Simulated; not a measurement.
# Atoms in Pd₉Te₄

Pd₉Te₄ (space group P2₁/c, No. 14), with a = 7.408 Å, b = 13.923 Å, c = 8.886 Å and β = 91.7°. This is the relaxed structure, by PBEsol.

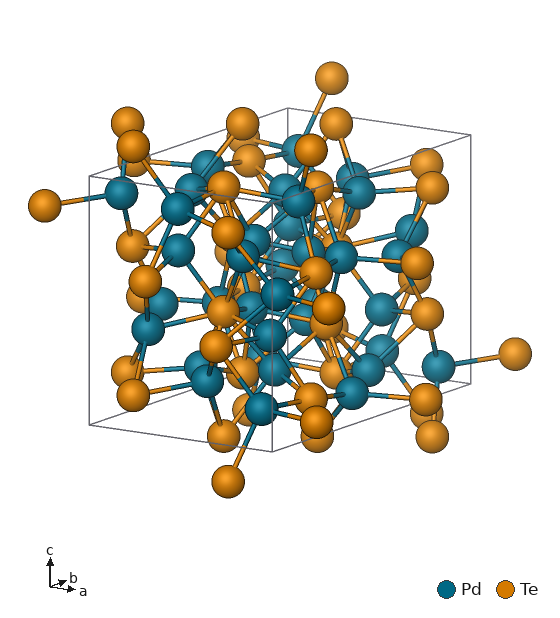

The frame is the conventional cell. Atoms beyond the cell are drawn where they complete the neighbours of those inside.

Of the 36 Pd atoms in the cell, 24 have four Te neighbours, 2.63–3.01 Å away. 8 have four Te neighbours, 2.59–2.83 Å away, at the corners of a distorted tetrahedron. The other 4 have three Te neighbours, one at 2.59 Å and two at 2.76–2.81 Å. Taken together, the bonds run through the whole crystal in three dimensions.

The conventional cell holds 4 formula units in 916.1 Å³, which makes a density of 10.64 g/cm³. Whether Pd₉Te₄ takes this structure at room conditions isn't tested here.

Measured cost: 11 min on 8 threads of Intel Xeon 6975P-C (Granite Rapids), shared host (cell relaxation, PBEsol, Te4Pd9, 52 atoms, k-mesh 5×3×5, cutoff 420 eV).
